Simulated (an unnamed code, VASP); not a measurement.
**SnSe: VASP beside the unnamed code**

Wanted: the spread between two codes on one cell, functional and k mesh.

Calculated with the unnamed code; plane waves, with VASP 6.6.1 beside it; single point at PBEsol, single point at LDA and single point at r2SCAN.

### Step 1. The structure

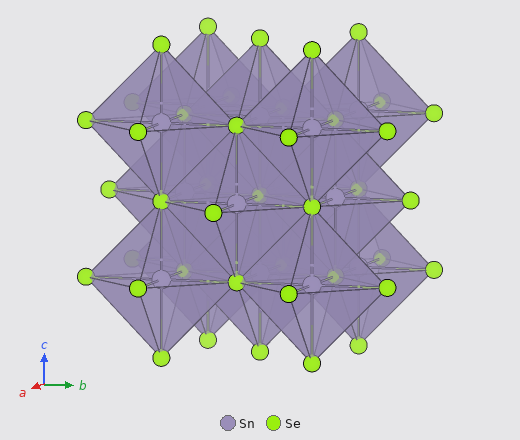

Start, viewed slightly off an axis; tin purple, selenium green. This picture shows the conventional cell, with its axes. Some periodic images of atoms are drawn too.

### Step 2. The unnamed code: single point, PBEsol

The unnamed code runs on its default PAW (the set named soft_2) files.

A single point gives forces, pressure and levels at one fixed geometry, so differences don't come from the geometry; what else differs is listed under the comparison.

Input file input.yaml:

```yaml
crystal:
  lattice:
    - [0.0, 3.01, 3.01]
    - [3.01, 0.0, 3.01]
    - [3.01, 3.01, 0.0]
  atoms:
    - { symbol: Sn, position: [0.0, 0.0, 0.0] }
    - { symbol: Se, position: [0.5, 0.5, 0.5] }
hamiltonian:
  xc: pbesol
  pseudopotentials: { kind: paw }
kpoints:
  mp_grid: { grid: [6, 6, 6] }
scf:
  occupations: { method: gaussian, width: 0.05 }
  n_extra_bands: 4
output:
  forces: true
  stress: true
  eigenvalues: true
```

Run with:

```console
> dft run input.yaml --threads 2 --pin off --max-ram 4608MiB --backend cpu --events-out ev --progress --plain --runs-dir out
```

Numbers of over 12 decimals in the logs are rounded to 6 here.

Log:

```text
scf.n_extra_bands = 4 over 15 filled bands (N_el = 30.0): the run solves 19 bands
Engine: dft, aarch64-unknown-linux-gnu
Pseudopotentials: kind: paw
Pseudopotential: Sn, paw, valence charge 14, recommended cutoff 420 eV (normal), Sn.paw
Pseudopotential: Se, paw, valence charge 16, recommended cutoff 420 eV (normal), Se.paw
Functional definition: PBEsol
  exchange = pbesol_x
  correlation = pbesol_c
Crystal: 2 atoms, lattice volume = 54.542 Å³
Basis set: ecut = 420 eV, 1067 PW (Γ), exchange–correlation on 60×60×60 points (8 copies of the dense FFT grid, shifted against one another)
Bands: 19, of which v1, the nominal top of the filled ones, is band 15 counted from 1 (14 counted from 0)
Symmetry: 48 space group operations
Space group: Fm-3m (ITA 225), of the structure as read, at distance tolerance 3.8e-5 Å
k-points: 16 of 216
Non-local potential: Sn, projectors of the file, l = 0: 2, l = 1: 2, l = 2: 2, l = 3: 2
Non-local potential: Se, projectors of the file, l = 0: 2, l = 1: 2, l = 2: 3, l = 3: 1
PAW form: soft (Blöchl's): semilocal exchange-correlation on the pseudo side does not see the compensation charge
PAW frozen core: Sn, regenerated for the run's functional, and the local potential with it (the file was generated under x = pbe(κ = 0.804, μ = 0.219515), c = pbe(β = 0.066725))
PAW frozen core: Se, regenerated for the run's functional, and the local potential with it (the file was generated under x = pbe(κ = 0.804, μ = 0.219515), c = pbe(β = 0.066725))
PAW one-centre angular grid: Sn, 590 points (default); XC on 64 Gauss nodes
PAW one-centre angular grid: Se, 590 points (default); XC on 64 Gauss nodes
Initial density: superposition of atomic densities (neutral atoms: chi_scale 0, normalization atom), corrected by the library's trained network
Initial wavefunctions: pseudopotential atomic-orbital guess
Functional: x = pbesol(κ = 0.804, μ = 0.123457), c = pbesol(β = 0.046)
SCF iter   1: F=—  HF=-11374.873498 eV  |F-HF|=—  |Δ(HF+E_count)|=         —  Δρ=3.09e-3  dr2=9.20e-3  ethr=1.77e-3  ⟨swp⟩=5.9  Hψ=1447  notcnv=0
preconditioner: auto → none  [insulator: Δε(μ)=0.675 eV  Ē_g=17.289 eV  σ=0.050 eV  W_gap=1.00  n_scr=14 (ndim 8)  ℏωp=22.5 eV  f_vac=0.016  D(μ)=0.00/eV (n_scr^D=0)  ε∞_Penn≈2.7]
SCF iter   2: F=—  HF=-11374.869264 eV  |F-HF|=—  |Δ(HF+E_count)|=   4.23e-3  Δρ=1.18e-3  dr2=8.76e-4  ethr=3.07e-5  ⟨swp⟩=2.0  Hψ=574  notcnv=0
SCF iter   3: F=—  HF=-11374.868980 eV  |F-HF|=—  |Δ(HF+E_count)|=   2.85e-4  Δρ=4.05e-4  dr2=9.47e-5  ethr=2.92e-6  ⟨swp⟩=2.1  Hψ=507  notcnv=0
SCF iter   4: F=—  HF=-11374.868979 eV  |F-HF|=—  |Δ(HF+E_count)|=   4.78e-7  Δρ=1.72e-4  dr2=1.14e-5  ethr=3.16e-7  ⟨swp⟩=2.0  Hψ=440  notcnv=0
SCF iter   5: F=—  HF=-11374.868983 eV  |F-HF|=—  |Δ(HF+E_count)|=   4.24e-6  Δρ=2.65e-5  dr2=3.15e-7  ethr=3.79e-8  ⟨swp⟩=2.2  Hψ=501  notcnv=0
SCF iter   6: F=-11374.868983 eV  HF=-11374.868983 eV  |F-HF|=3.92e-8  |Δ(HF+E_count)|=   2.17e-7  Δρ=5.20e-6  dr2=1.01e-8  ethr=3.33e-10  ⟨swp⟩=5.8  Hψ=1432  notcnv=0
SCF 1 converged in 6 iterations: F = -11374.868983 eV  dr2 = 1.01e-8
  greatest PAW one-centre occupation: 1.000 electrons in one spin orbital (limit 2), on the Se atom at site 1 (counted from 0), in its partial waves of l = 2
SCF converged after 6 iterations
Free energy (F): -11374.868983 eV
Harris-Foulkes:  -11374.868983 eV  (|F-HF|=3.92e-8)
Internal energy: -11374.868983 eV  (E = F + TS)
E sigma→0 (E₀):  -11374.868983 eV
Fermi energy:    9.161586 eV
--- Per-component energies (eV) ---
  E_band       = -481.117122
  E_kinetic    = 303.008715
  E_local      = -3327.380578  (includes V_loc(G=0)·N_el)
  E_nonlocal   = -623.551843
  E_hartree    = 1746.703734
  E_xc         = -483.034692
  E_vxc        = -195.194509  (∫ρ·V_xc dr)
  E_paw        = -5929.521044  (= ΣΔE_a)
  E_vpaw       = -131.413192  (= ΣTr[D̂ρ^β])
  E_aug_tail   = -0.000578  (compensation charges beyond the density's cutoff)
  E_ewald      = -3062.385987
  E_core_change = 1.293290  (= ΣΔE_core)
  E_smearing   = -0.000000  (= −TS)
  E_closure    = -0.000000  (closes the sum)
  Σ components = -11374.868983   (vs F -11374.868983, Δ=0.00e0)
--- Forces (eV/Å), atoms counted from 1 ---
  atom   1  Sn    -0.00000000     0.00000000    -0.00000000
  atom   2  Se     0.00000000     0.00000000     0.00000000
  max |Σ_I F_I| component: 1.34e-29 eV/Å
--- Stress (GPa, compression-positive) ---
       -2.261840      -0.000000       0.000000
       -0.000000      -2.261840      -0.000000
        0.000000      -0.000000      -2.261840
  P = ⅓ Tr σ = -2.2618 GPa (-22.618 kbar)
--- Band table (eV; the first three rows and the last of 16) ---
  k-point 0: bands = [... 11 lower, 3.8103, 6.7340, 6.7340, 6.7340, 13.2127, 13.2127, 13.2127, 14.7352]
  k-point 1: bands = [... 11 lower, 2.8948, 6.7694, 6.7694, 7.4305, 11.8773, 12.0936, 12.0936, 14.7145]
  k-point 2: bands = [... 11 lower, 1.4989, 6.8858, 6.8858, 8.3187, 10.3027, 10.7089, 10.7089, 15.5749]
  k-point 15: bands = [... 11 lower, 2.1582, 3.7829, 4.6756, 7.1542, 11.5258, 12.8565, 14.2579, 14.9929]
```

Run time: 0.8 s. Hardware: 2 threads of Arm Neoverse V1, shared host; peak memory 0.31 GiB.

The run ends at a pressure of -2.26 GPa.

### Step 3. VASP: single point, PBEsol

The same cell, functional, mesh and smearing now go to VASP, with its own data sets and cutoff.

Lines of VASP's logs that name or quote its potential files are left out.

Input file INCAR:

```
SYSTEM = SnSe
PREC = Accurate
ENCUT = 400
EDIFF = 1E-05
NELM = 100
ISMEAR = 0
SIGMA = 0.05
LREAL = .FALSE.
ALGO = Normal
GGA = PS
NBANDS = 16
LORBIT = 11
LWAVE = .FALSE.
LCHARG = .FALSE.
KPAR = 4
```

Input file POSCAR:

```
SnSe
1.0
    0.0000000000      3.0100000000      3.0100000000
    3.0100000000      0.0000000000      3.0100000000
    3.0100000000      3.0100000000      0.0000000000
Sn Se
1 1
Direct
    0.0000000000      0.0000000000      0.0000000000
    0.5000000000      0.5000000000      0.5000000000
```

Input file KPOINTS:

```
Automatic mesh
0
Gamma
6 6 6
0 0 0
```

PAW data sets: Sn_d and Se (PBE family, release 64).

Run with:

```console
> mpirun -np 4 vasp_std
```

Log:

```text
[banner, memory and clock lines left out]
running    4 mpi-ranks, on    1 nodes
 distrk:  each k-point on    1 cores,    4 groups
 distr:  one band on    1 cores,    1 groups

 POSCAR found type information on POSCAR SnSe
 POSCAR found :  2 types and       2 ions
|                                                                             |
|               ----> ADVICE to this user running VASP <----                  |
|                                                                             |
|     You enforced a specific xc type in the INCAR file but a different       |
|     [... a line on the potential file left out ...]
|     I HOPE YOU KNOW WHAT YOU ARE DOING!                                     |
|                                                                             |

 LDA part: xc-table for (Slater+PW92), standard interpolation
 POSCAR, INCAR and KPOINTS ok, starting setup
 FFT: planning ... GRIDC
 FFT: planning ... GRID_SOFT
 FFT: planning ... GRID
 WAVECAR not read
 entering main loop
       N       E                     dE             d eps       ncg     rms          rms(c)
DAV:   1     0.116893649130E+03    0.11689E+03   -0.85274E+03   520   0.130E+03
DAV:   2     0.535604707605E+00   -0.11636E+03   -0.11353E+03   576   0.319E+02
DAV:   3    -0.894993081028E+01   -0.94855E+01   -0.94664E+01   632   0.863E+01
DAV:   4    -0.915042046368E+01   -0.20049E+00   -0.20046E+00   640   0.143E+01
DAV:   5    -0.915717549854E+01   -0.67550E-02   -0.67549E-02   728   0.231E+00    0.306E+00
DAV:   6    -0.899630616679E+01    0.16087E+00   -0.41335E-01   744   0.433E+00    0.185E+00
DAV:   7    -0.899213503015E+01    0.41711E-02   -0.62911E-02   640   0.132E+00    0.864E-01
DAV:   8    -0.899205927683E+01    0.75753E-04   -0.59704E-03   592   0.686E-01    0.749E-02
DAV:   9    -0.899195695252E+01    0.10232E-03   -0.93172E-04   776   0.239E-01    0.414E-02
DAV:  10    -0.899197425996E+01   -0.17307E-04   -0.82678E-05   616   0.619E-02    0.797E-03
DAV:  11    -0.899197543064E+01   -0.11707E-05   -0.46950E-06   424   0.187E-02
   1 F= -.89919754E+01 E0= -.89919754E+01  d E =-.173048E-20
```

OUTCAR, selected parts (step 3):

```text
ion  position               nearest neighbor table
   1  0.000  0.000  0.000-   2 3.01   2 3.01   2 3.01   2 3.01   2 3.01   2 3.01
   2  0.500  0.500  0.500-   1 3.01   1 3.01   1 3.01   1 3.01   1 3.01   1 3.01

  LATTYP: Found a face centered cubic cell.
 ALAT       =     6.0200000000

 Subroutine GETGRP returns: Found 48 space group operations
 (whereof 48 operations were pure point group operations)

The static configuration has the point symmetry O_h .

 Found     16 irreducible k-points:

   k-points           NKPTS =     16   k-points in BZ     NKDIM =     16   number of bands    NBANDS=     16

   dimension x,y,z NGX =    28 NGY =   28 NGZ =   28
   dimension x,y,z NGXF=    56 NGYF=   56 NGZF=   56

   ENCUT  =  400.0 eV  29.40 Ry    5.42 a.u.   6.94  6.94  6.94*2*pi/ulx,y,z

   NELECT =      20.0000    total number of electrons

 k-points in reciprocal lattice and weights: Automatic mesh
   0.00000000  0.00000000  0.00000000       0.005
   0.16666667  0.00000000  0.00000000       0.037
   0.33333333  0.00000000  0.00000000       0.037
   0.50000000  0.00000000  0.00000000       0.019
   0.16666667  0.16666667  0.00000000       0.028
   0.33333333  0.16666667  0.00000000       0.111
   0.50000000  0.16666667  0.00000000       0.111
  -0.33333333  0.16666667  0.00000000       0.111
  -0.16666667  0.16666667  0.00000000       0.056
[...]
-0.33333333  0.33333333  0.16666667       0.111
  -0.33333333  0.50000000  0.16666667       0.056

 average (electrostatic) potential at core
       1-101.4947       2 -52.8324

 E-fermi :   5.6683

 k-point     1 :       0.0000    0.0000    0.0000
  band No.  band energies     occupation
    ...
      6      -8.4522      2.00000
      7       0.3256      2.00000
      8       3.2460      2.00000
      9       3.2460      2.00000
     10       3.2460      2.00000
     11       9.7230      0.00000
     12       9.7230      0.00000
     13       9.7230      0.00000
     14      11.2412      0.00000
     15      11.2412      0.00000
    ...

 k-point     2 :       0.1667    0.0000    0.0000
  band No.  band energies     occupation
    ...
      6      -8.2611      2.00000
      7      -0.5919      2.00000
      8       3.2814      2.00000
      9       3.2814      2.00000
     10       3.9435      2.00000
     11       8.3877      0.00000
     12       8.6027      0.00000
     13       8.6027      0.00000
     14      11.2224      0.00000
     15      11.8719      0.00000
    ...

 k-point     3 :       0.3333    0.0000    0.0000
  band No.  band energies     occupation
    ...
      6      -7.8035      2.00000
      7      -1.9903      2.00000
      8       3.3984      2.00000
      9       3.3984      2.00000
     10       4.8313      2.00000
     11       6.8141      0.00000
     12       7.2172      0.00000
     13       7.2172      0.00000
     14      12.0851      0.00000
     15      13.5094      0.00000
    ...

  Total       -0.7689599     -0.7689599     -0.7689599     -0.0000000     -0.0000000      0.0000000
  in kB      -22.5883653    -22.5883653    -22.5883653     -0.0000000     -0.0000000      0.0000000
  external PRESSURE =     -22.5883653 kB  Pullay stress =       0.0000000 kB

  energy-cutoff  :      400.00
  volume of cell :       54.54
      direct lattice vectors                 reciprocal lattice vectors
     0.000000000  3.010000000  3.010000000    -0.166112957  0.166112957  0.166112957
     3.010000000  0.000000000  3.010000000     0.166112957 -0.166112957  0.166112957
     3.010000000  3.010000000  0.000000000     0.166112957  0.166112957 -0.166112957

 POSITION                                       TOTAL-FORCE (eV/Angst)
 -----------------------------------------------------------------------------------
      0.00000      0.00000      0.00000        -0.000000      0.000000      0.000000
      3.01000      3.01000      3.01000         0.000000     -0.000000     -0.000000
 -----------------------------------------------------------------------------------
    total drift:                               -0.000000      0.000000      0.000000

  FREE ENERGIE OF THE ION-ELECTRON SYSTEM (eV)
  ---------------------------------------------------
  free  energy   TOTEN  =        -8.9919754306 eV

  energy  without entropy=       -8.9919754306  energy(sigma->0) =       -8.99197543

 total charge
# of ion       s       p       d       tot
------------------------------------------
    1        1.373   0.678   9.989  12.040
    2        1.483   2.268   0.026   3.777
--------------------------------------------------
tot          2.856   2.946  10.015  15.817

[... 3 further parts left out ...]
```

The run ends at a pressure of -2.26 GPa.

### Step 4. Side by side

Known differences besides the PAW data sets themselves: the data sets hold 30 valence electrons in the unnamed code (default PAW (the set named soft_2) files) and 20 in VASP; the cutoff is 420 eV in the unnamed code and 400 eV in VASP; the unnamed code makes its cores anew for this functional, VASP keeps those of its PBE data sets; VASP leaves aspherical gradient terms in its spheres out (LASPH is not set), the unnamed code keeps them. Total energies have different zeros and are not compared.

Both answers:

```csv
quantity,unnamed code,VASP,difference
pressure (GPa),-2.26,-2.26,0.00
gap on the k mesh (eV),0.643,0.646,-0.002
```

The unnamed code's pressure holds a Pulay correction of 0.03 GPa; VASP's holds none.

### Step 5. What moves the difference

An all-electron run, which needs no data sets, serves as referee.

```csv
run,difference in gap on the k mesh (eV)
as above,-0.0024
The unnamed code's all-electron LAPW method,-0.0013
```

The further unnamed-code run took 3.3 s on 2 threads of Arm Neoverse V1, shared host.

### Step 6. VASP: single point, LDA

With cell and atoms fixed, the geometry can't cause a difference; cores, projectors, grids and the points listed under the comparison can. The cell compared in this pair holds 50.17 Å³, against 54.54 Å³ for the pair before.

The input asks for a relaxation, which ended at its first step since no free force or stress exceeded the threshold; so it serves as a single point.

Input file INCAR:

```
SYSTEM = SnSe
PREC = Accurate
ENCUT = 500
EDIFF = 1E-06
NELM = 100
ISMEAR = 0
SIGMA = 0.03
LREAL = .FALSE.
ALGO = Normal
GGA = CA
NBANDS = 16
LORBIT = 11
LWAVE = .FALSE.
LCHARG = .FALSE.
KPAR = 4
IBRION = 2
NSW = 30
ISIF = 4
EDIFFG = -0.01
```

Input file POSCAR:

```
SnSe
1.0
    0.0000000000      2.9273064292      2.9273064292
    2.9273064292      0.0000000000      2.9273064292
    2.9273064292      2.9273064292      0.0000000000
Sn Se
1 1
Direct
    0.0000000000      0.0000000000      0.0000000000
    0.5000000000      0.5000000000      0.5000000000
```

KPOINTS is that of step 3.

PAW data sets: Sn_d and Se (LDA family, release 64).

Run with:

```console
> mpirun -np 4 vasp_std
```

Log:

```text
[banner, memory and clock lines left out]
running    4 mpi-ranks, on    1 nodes
[...]
LDA part: xc-table for (Slater(with rela. corr.)+CA(PZ))
 , standard interpolation
 POSCAR, INCAR and KPOINTS ok, starting setup
[...]
entering main loop
       N       E                     dE             d eps       ncg     rms          rms(c)
DAV:   1     0.132992887801E+03    0.13299E+03   -0.99895E+03   512   0.158E+03
DAV:   2     0.156437184077E+01   -0.13143E+03   -0.12858E+03   544   0.363E+02
DAV:   3    -0.943062977737E+01   -0.10995E+02   -0.10961E+02   696   0.927E+01
DAV:   4    -0.967268651909E+01   -0.24206E+00   -0.24202E+00   552   0.151E+01
[...]
DAV:   9    -0.953300322121E+01    0.87063E-04   -0.70162E-04   768   0.230E-01    0.409E-02
DAV:  10    -0.953300282882E+01    0.39240E-06   -0.56947E-05   616   0.486E-02    0.838E-03
DAV:  11    -0.953300340765E+01   -0.57883E-06   -0.45635E-06   664   0.174E-02
   1 F= -.95330034E+01 E0= -.95330034E+01  d E =-.953300E+01
[...]
reached required accuracy - stopping structural energy minimisation
```

OUTCAR, selected parts (step 6):

```text
  Total        0.3091254      0.3091254      0.3091254      0.0000000      0.0000000      0.0000000
  in kB        9.8721261      9.8721261      9.8721261      0.0000000      0.0000000      0.0000000
  external PRESSURE =       9.8721261 kB  Pullay stress =       0.0000000 kB

 POSITION                                       TOTAL-FORCE (eV/Angst)
 -----------------------------------------------------------------------------------
      0.00000      0.00000      0.00000         0.000000     -0.000000     -0.000000
      2.92731      2.92731      2.92731        -0.000000      0.000000      0.000000
 -----------------------------------------------------------------------------------
    total drift:                               -0.000000      0.000000      0.000000

  FREE ENERGIE OF THE ION-ELECTRON SYSTEM (eV)
  ---------------------------------------------------
  free  energy   TOTEN  =        -9.5330034076 eV

  energy  without entropy=       -9.5330034076  energy(sigma->0) =       -9.53300341

 reached required accuracy - stopping structural energy minimisation

[... 1 part as in an earlier step ...]

[... 2 further parts left out ...]
[key lines of the parts left out:]
E-fermi :   6.4175
```

### Step 7. The unnamed code: single point, LDA

The same cell, functional (in two slightly different forms), mesh and smearing now go to the unnamed code, which takes its cutoff from its data sets.

The cell is a member of a volume series, scaled by 0.985 from a relaxed one, so a pressure remains.

input.yaml, the sections that differ from step 2:

```yaml
crystal:
  lattice:
    - [0.0, 2.92730643, 2.92730643]
    - [2.92730643, 0.0, 2.92730643]
    - [2.92730643, 2.92730643, 0.0]
  atoms:
    - { symbol: Sn, position: [0.0, 0.0, 0.0] }
    - { symbol: Se, position: [0.5, 0.5, 0.5] }
hamiltonian:
  xc: lda
  pseudopotentials: { kind: paw }
scf:
  occupations: { method: gaussian, width: 0.03 }
  n_extra_bands: 4
# kpoints, output: as in step 2
```

Run with:

```console
> dft run input.yaml --threads 2 --pin off --max-ram 4608MiB --backend cpu --events-out ev --progress --plain --runs-dir out
```

Log:

```text
[...]
Crystal: 2 atoms, lattice volume = 50.169 Å³
Basis set: ecut = 420 eV, 941 PW (Γ)
Bands: 19, of which v1, the nominal top of the filled ones, is band 15 counted from 1 (14 counted from 0)
Symmetry: 48 space group operations
[...]
k-points: 16 of 216
[...]
--- Band table (eV; the first three rows and the last of 16) ---
  k-point 0: bands = [... 11 lower, 5.0489, 7.5862, 7.5862, 7.5862, 14.5359, 14.5359, 14.5359, 15.7930]
  k-point 1: bands = [... 11 lower, 3.8735, 7.6264, 7.6264, 8.4861, 13.0960, 13.2711, 13.2711, 15.8133]
  k-point 2: bands = [... 11 lower, 2.2081, 7.7603, 7.7603, 9.4402, 11.5264, 11.7550, 11.7550, 16.7692]
  k-point 15: bands = [... 11 lower, 2.9335, 4.3302, 5.3073, 8.1236, 12.7591, 13.8969, 15.6742, 16.4515]
[key lines of the parts left out:]
SCF converged after 6 iterations
Free energy (F): -11263.683069 eV
Fermi energy:    10.334367 eV
P = ⅓ Tr σ = 0.8413 GPa (8.413 kbar)
```

Wall time 0.71 s (2 threads); peak memory 0.3 GiB; 1.2 s of CPU time.

The run ends at a pressure of 0.84 GPa.

### Step 8. Differences

What differs besides the data sets and the points named for the pairs above, as far as they apply: the two LDA forms differ slightly; the cutoff is 420 eV in the unnamed code and 500 eV in VASP; the unnamed code makes its cores anew for this functional, VASP keeps those of its LDA data sets. Total energies have different zeros and are not compared.

Compared:

```csv
quantity,unnamed code,VASP,difference
pressure (GPa),0.84,0.99,-0.15
gap on the k mesh (eV),0.983,1.005,-0.021
```

The unnamed code's pressure holds a Pulay correction of 0.03 GPa; VASP's holds none.

### Step 9. Looking for the cause

An all-electron run, which needs no data sets, serves as referee.

```csv
run,difference in gap on the k mesh (eV)
as above,-0.021
The unnamed code's all-electron LAPW method,-0.020
```

The further unnamed-code run took 3.1 s on 2 threads of Arm Neoverse V1, shared host.

[end of part 1 of 2]

[Lines on the potential files, build, host, timing and source positions are cut from VASP's logs without a mark.]

[Logs are printed without paths, hosts, clocks, repeated set-up lines and the standing remarks that a program may print on its own settings, such as how far it seeks lower states.]

[Hosts, paths, dates, database ids (printed as entryN), source tags and the programs' standing remarks are cut or masked in the printed files.]
